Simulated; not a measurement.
# How BAs expands on heating

BAs, cubic, space group F4̄3m (No. 216), with a = 4.784 Å. Computed with r²SCAN phonons from the program in the quasi-harmonic approximation.

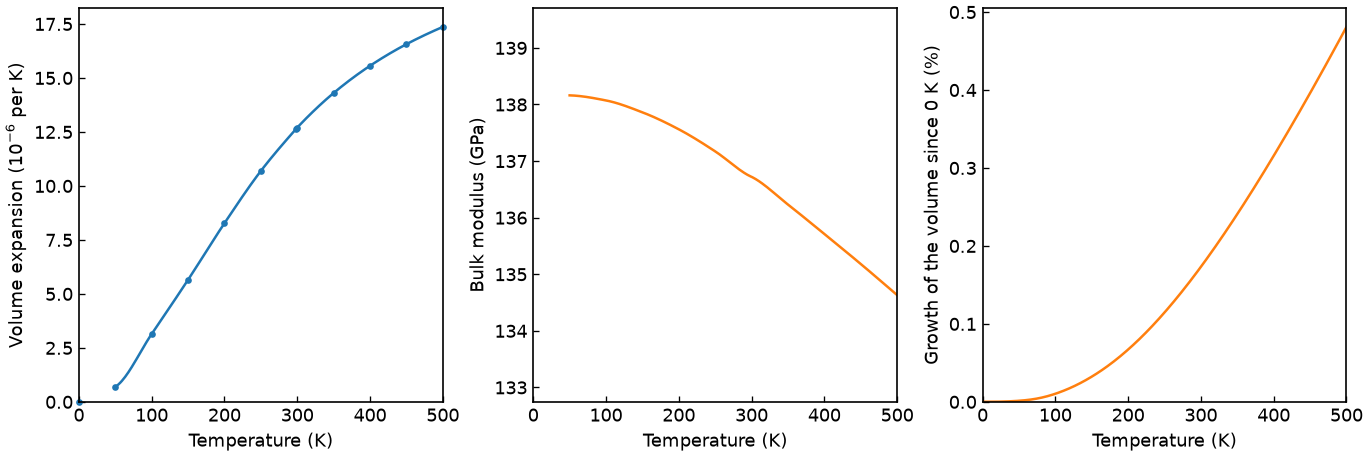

At 300 K the volume grows by 12.7 × 10⁻⁶ per kelvin, which is 4.2 × 10⁻⁶ for a length. The bulk modulus falls from 138 GPa near 0 K to 135 GPa at 500 K. From 0 to 500 K the volume grows by 0.48 % in all. The quasi-harmonic approximation behind this lets the phonons depend on the volume and on nothing else, which fails near melting.

Cost of the run (DFPT phonons and thermal expansion, r2SCAN, BAs, 2 atoms, k-mesh 12×12×12, cutoff 580 eV, q-mesh 4×4×4): 1.6 h of wall time on 8 threads of Arm Neoverse N1, shared host.
